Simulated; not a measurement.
**A series of single points on AlCo**

System: AlCo (Pm-3m, 2 atoms in the cell).
Method: Kohn-Sham DFT of a periodic cell, LDA, all-electron LAPW, scalar-relativistic, spin-polarised.

The 7 runs differ only in the geometry, by an even scaling of the cell at fixed fractional positions. The structure derives from a Materials Project entry.

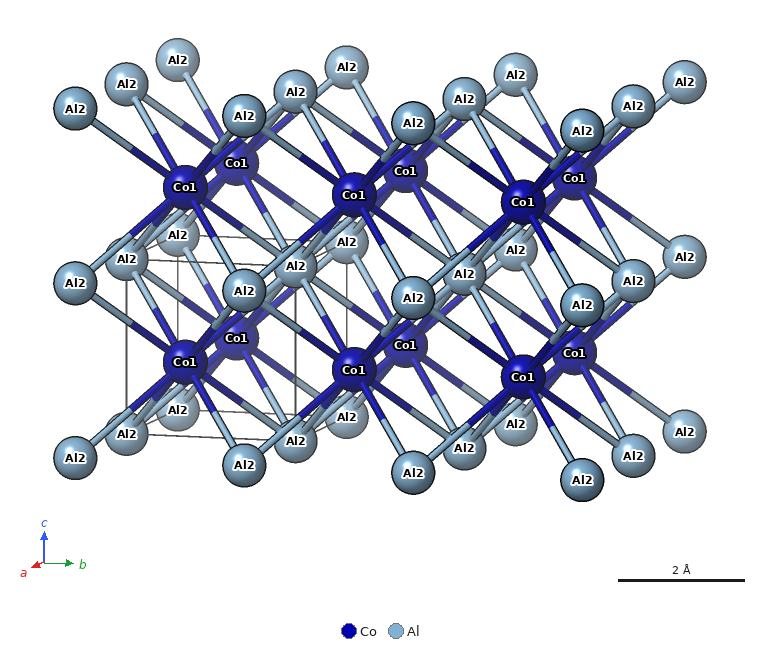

Figure 1. The structure of run 4 (ball-and-stick view of the cell of the calculation, repeated 2 × 3 × 2, seen slightly off an axis; atoms are numbered from 1 in the order of the input). An atom can appear more than once, as a periodic image.

## Input of run 4
```yaml
crystal:
  lattice:
    - [2.81940321, 0.0, 0.0]
    - [0.0, 2.81940321, 0.0]
    - [0.0, 0.0, 2.81940321]
  atoms:
    - { symbol: Co, position: [0.5, 0.5, 0.5], spin: 2.0 }
    - { symbol: Al, position: [0.0, 0.0, 0.0] }
kpoints:
  mp_grid: { grid: [9, 9, 9] }
scf:
  occupations: { method: fermi_dirac, width: 0.05 }
hamiltonian:
  xc: lda
  pseudopotentials: { kind: all_electron, lapw: { basis_error: 0.001 } }
magnetization:
  spin_polarized: true
output:
  forces: true
  stress: true
  eigenvalues: true
```

Command:
```bash
dft run input.yaml --threads 2 --pin off --max-ram 6144MiB --backend cpu --events-out ev --progress --plain --runs-dir out
```

Run 5 differs from it as follows:
```diff
-    - [2.81940321, 0.0, 0.0]
-    - [0.0, 2.81940321, 0.0]
-    - [0.0, 0.0, 2.81940321]
+    - [2.8380752986, 0.0, 0.0]
+    - [0.0, 2.8380752986, 0.0]
+    - [0.0, 0.0, 2.8380752986]
```

## Results, with one run withheld

```tsv
run	volume per atom (Å³)	free energy per atom, from the lowest run given (meV)	pressure (GPa)
1	10.533	7.68	7.48
2	10.758	0.65	2.67
3	10.982	0.00	−1.65
4	11.206	5.08	−5.52
5	11.430	?	?
6	11.654	30.10	−12.12
7	11.878	49.05	−14.92
```

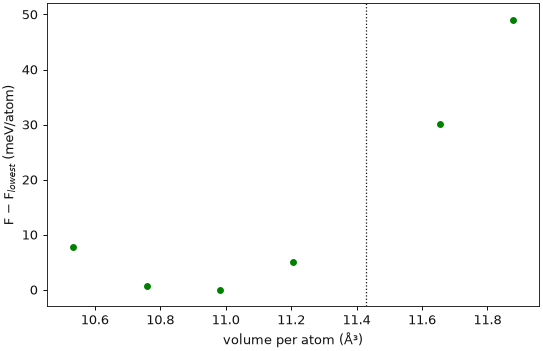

Figure 2. Free energy per atom of the runs given; the dotted line marks run 5.

Fit the runs given and predict run 5.

A cubic polynomial in V^(−2/3) (the Birch–Murnaghan form), fitted to the 6 runs given, misses them by at most 0.01 meV per atom. With x = V^(−2/3) − 0.20034 Å⁻², it reads F = 3.364 − 2414 x + 3.804e+05 x² + 2.1304e+05 x³ (meV per atom). At run 5 it gives 15.28 meV per atom, and the run itself gives 15.28. The slope of the fit gives a pressure −dF/dV of −9.01 GPa there, and the run prints −9.00 GPa. The fit has its minimum at 10.893 Å³ per atom, where V d²F/dV² gives 207 GPa: the bulk modulus at this level, since symmetry fixes the shape and the positions.

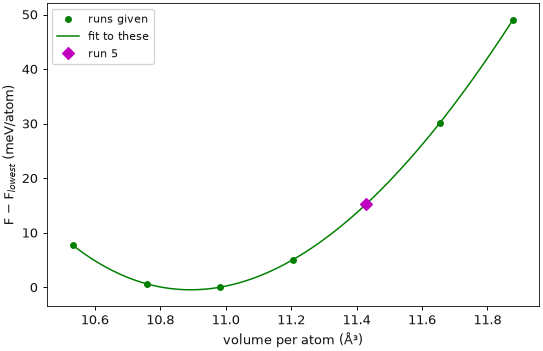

Figure 3. The fit and the withheld run.

## Output, shortened to warnings, some set-up lines, iterations and results (run 5)
```
WARN: the starting moments were not kept: the SCF closed with an absolute magnetisation of 3.7e-8 μB, where they sum to 2 μB in size (1 site). That is at most 0.1 of that sum. Measured as dr2_m measures the in/out step, that magnetisation stands 1.3e-16 eV from none, at or under the dr2_threshold of 1.0e-7 eV: it is no larger than a step whose dr2_m would equal this threshold. The system may hold …
Basis set: ecut = 265.0489020203929 eV, 251 PW (Γ), exchange–correlation at level 2
Symmetry: 48 space group operations
k-points: 35 of 729
Initial density: superposition of atomic densities (chi_scale 0.1, normalization cell)
[...]
SCF iter   1: F=—  HF=-44439.079309 eV  |F-HF|=—  |Δ(HF+E_count)|=         —  Δρ=6.73e-2 (↑4.68e-2 ↓6.73e-2)  dr2=4.57e-1  dr2_m=6.36e-1  M=0.207 μB ∫|m|=0.346 μB  β_m=0.30  …
SCF iter   2: F=—  HF=-44438.908816 eV  |F-HF|=—  |Δ(HF+E_count)|=   1.70e-1  Δρ=4.97e-2 (↑3.69e-2 ↓4.97e-2)  dr2=2.21e-1  dr2_m=3.69e-1  M=0.110 μB ∫|m|=0.239 μB  β_m=0.65  …
SCF iter   3: F=—  HF=-44439.674327 eV  |F-HF|=—  |Δ(HF+E_count)|=   7.66e-1  Δρ=2.33e-2 (↑2.33e-2 ↓2.07e-2)  dr2=5.90e-1  dr2_m=1.55e-3  M=0.002 μB ∫|m|=0.031 μB  β_m=0.45  …
SCF iter   4: F=—  HF=-44438.589907 eV  |F-HF|=—  |Δ(HF+E_count)|=    1.08e0  Δρ=5.70e-3 (↑4.50e-3 ↓5.70e-3)  dr2=1.12e-3  dr2_m=4.77e-3  M=0.003 μB ∫|m|=0.028 μB  β_m=0.57  …
SCF iter   5: F=—  HF=-44438.592206 eV  |F-HF|=—  |Δ(HF+E_count)|=         —  Δρ=1.07e-3 (↑1.07e-3 ↓7.04e-4)  dr2=2.25e-4  dr2_m=3.80e-5  M=0.007 μB ∫|m|=0.028 μB  β_m=0.78  …
SCF iter   6: F=—  HF=-44438.593865 eV  |F-HF|=—  |Δ(HF+E_count)|=   1.66e-3  Δρ=1.52e-4 (↑1.52e-4 ↓1.01e-4)  dr2=8.36e-7  dr2_m=3.02e-6  M=0.001 μB ∫|m|=0.006 μB  β_m=0.79  …
SCF iter   7: F=—  HF=-44438.593862 eV  |F-HF|=—  |Δ(HF+E_count)|=   2.53e-6  Δρ=4.97e-5 (↑4.97e-5 ↓4.44e-5)  dr2=9.68e-8  dr2_m=4.48e-7  M=0.001 μB ∫|m|=0.002 μB  β_m=0.90  …
SCF iter   8: F=—  HF=-44438.593865 eV  |F-HF|=—  |Δ(HF+E_count)|=   2.25e-6  Δρ=1.63e-5 (↑4.54e-6 ↓1.63e-5)  dr2=1.29e-7  dr2_m=9.15e-9  M=0.000 μB ∫|m|=0.000 μB  β_m=0.80  …
SCF iter   9: F=—  HF=-44438.593865 eV  |F-HF|=—  |Δ(HF+E_count)|=   2.14e-7  Δρ=2.58e-6 (↑9.25e-7 ↓2.58e-6)  dr2=3.12e-9  dr2_m=1.74e-10  M=0.000 μB ∫|m|=0.000 μB  β_m=0.88  …
SCF iter  10: F=—  HF=-44438.593865 eV  |F-HF|=—  |Δ(HF+E_count)|=   6.36e-9  Δρ=5.47e-7 (↑2.08e-7 ↓5.47e-7)  dr2=1.63e-10  dr2_m=6.39e-12  M=0.000 μB ∫|m|=0.000 μB  β_m=0.88 …
SCF iter  11: F=—  HF=-44438.593865 eV  |F-HF|=—  |Δ(HF+E_count)|=  9.46e-11  Δρ=6.98e-8 (↑4.42e-8 ↓6.98e-8)  dr2=3.59e-12  dr2_m=5.48e-14  M=0.000 μB ∫|m|=0.000 μB  β_m=0.94 …
SCF iter  12: F=-44438.593865 eV  HF=-44438.593865 eV  |F-HF|=1.46e-11  |Δ(HF+E_count)|=  7.28e-12  Δρ=1.22e-8 (↑1.17e-8 ↓1.22e-8)  dr2=1.67e-13  dr2_m=2.00e-16  M=-0.000 μB …
SCF 1 converged in 12 iterations: F = -44438.593865 eV  dr2 = 1.67e-13
WARN: the starting moments were not kept: the SCF closed with an absolute magnetisation of 3.7e-8 μB, where they sum to 2 μB in size (1 site). That is at most 0.1 of that sum. Measured as dr2_m measures the in/out step, that magnetisation stands 1.3e-16 eV from none, at or under the dr2_threshold …
SCF converged after 12 iterations
Magnetization: -0.0000 μB (14.0000 up, 14.0000 down)
Absolute magnetization: 0.0000 μB (∫|ρ↑−ρ↓|)
Spin contamination: 0.0000 ħ² per cell (⟨S²⟩ above its minimum at these occupations)
Per-site moments (μB) at R_I (Å): [(-2.284948763531247e-8, 1.3278750033718096), (4.627928262834757e-9, 1.1299702664441478)]
Free energy (F): -44438.593865 eV
Harris-Foulkes:  -44438.593865 eV  (|F-HF|=1.46e-11)
Internal energy: -44438.589231 eV  (E = F + TS)
E sigma→0 (E₀):  -44438.591548 eV
Entropy (-TS):   -0.004633 eV (-2.317 meV/atom)
Fermi energy:    15.881787 eV
--- Per-component energies (eV) ---
  E_band       = -711.515969
  E_kinetic    = 44987.490441
  E_xc         = -2044.461834
  E_electrostatic = -87381.617838  (all electrons and nuclei)
  E_smearing   = -0.004633  (= −TS)
  E_closure    = 0.000000  (closes the sum)
  E_atoms      = -44423.629603  (free atoms, spherical and without spin; not in F)
[...]
```

Warnings of the run: some starting moments were not kept.

Timing: 7 timed runs behind this (LDA single point; inputs of 2 atoms) took 4.1 to 5.1 s of wall time each (median 4.5 s), on 2 threads of Intel Xeon 6975P-C (Granite Rapids). The hosts were shared with other jobs. The program was a development build.
